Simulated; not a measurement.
# ZnGa₂S₄: crystal structure

ZnGa₂S₄ in the tetragonal space group I4̄; a = 5.370 Å and c = 10.507 Å. This is the relaxed structure, by PBE.

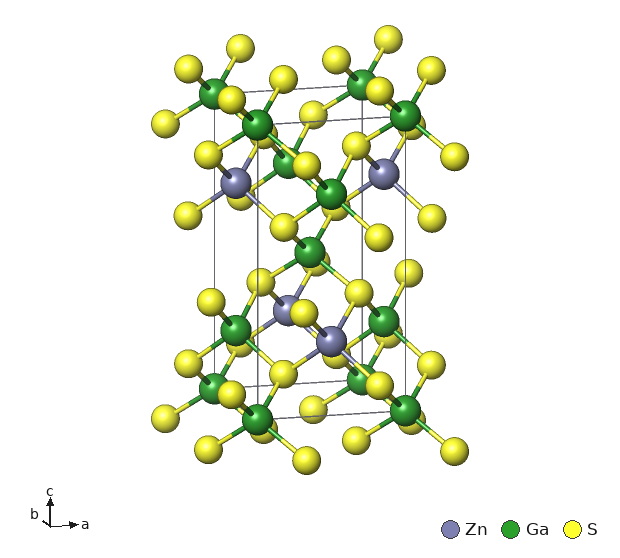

The frame is the conventional cell. Atoms beyond the cell are drawn where they complete the neighbours of those inside.

## Read from the plot

1. How many S atoms surround each Zn, and how are they arranged?
2. How many S atoms surround each Ga, and how are they arranged?
3. And seen from S: to which atoms is it bound?

## Answers

1. Four S, at the corners of a regular tetrahedron, 2.37 Å away.
2. Four S, at the corners of a tetrahedron, 2.31 Å away.
3. To two Ga and one Zn.

The structure is taken as given: this run doesn't tell whether it is the form that the compound takes at room conditions.

Cost of the run (cell relaxation, PBE, ZnGa2S4, 7 atoms, k-mesh 6×6×6, cutoff 420 eV): 30 s of wall time on 4 threads of Arm Neoverse V1, shared host.
